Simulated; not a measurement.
# Spin–orbit coupling in the absorption of BaZrO₃

BaZrO₃ (space group Pm3̄m, No. 221), with a = 4.191 Å. Both runs use PBE on 6 × 6 × 6 k-points, from independent transitions between the bands; one adds spin–orbit coupling. The plot shows ε₂.

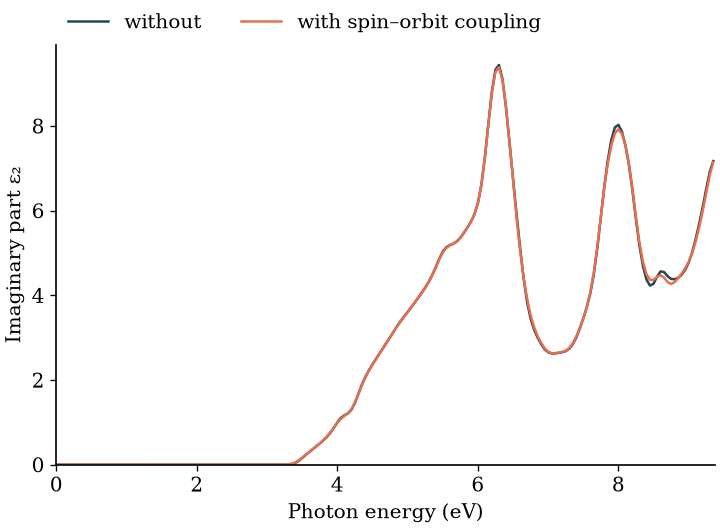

| run | smallest vertical gap (eV) | ε∞ | one peak of ε₂ (eV) |
| --- | --- | --- | --- |
| without | 3.43 | 4.99 | 6.3 |
| with spin–orbit coupling | 3.37 | 4.98 | 6.3 |

The coupling changes the smallest vertical gap by −0.06 eV. In the range drawn the two curves lie at most 2 % of the tallest peak apart. Small bumps can be left over from the k-mesh. The attraction between electron and hole is left out; it would move strength to lower energies. Local fields are left out. PBE as a rule gives too small a gap.

Values given without a source come from calculations.

Wall times of the underlying runs (SCF and optical response, BaZrO3, 5 atoms, k-mesh 5×5×5, cutoff 420 eV, dense mesh 6×6×6), all on 4 threads of AMD EPYC 9R45 (Zen 5), shared host:

| level | wall time |
| --- | --- |
| PBE | 6.1 s |
| PBE, spin-orbit | 43 s |
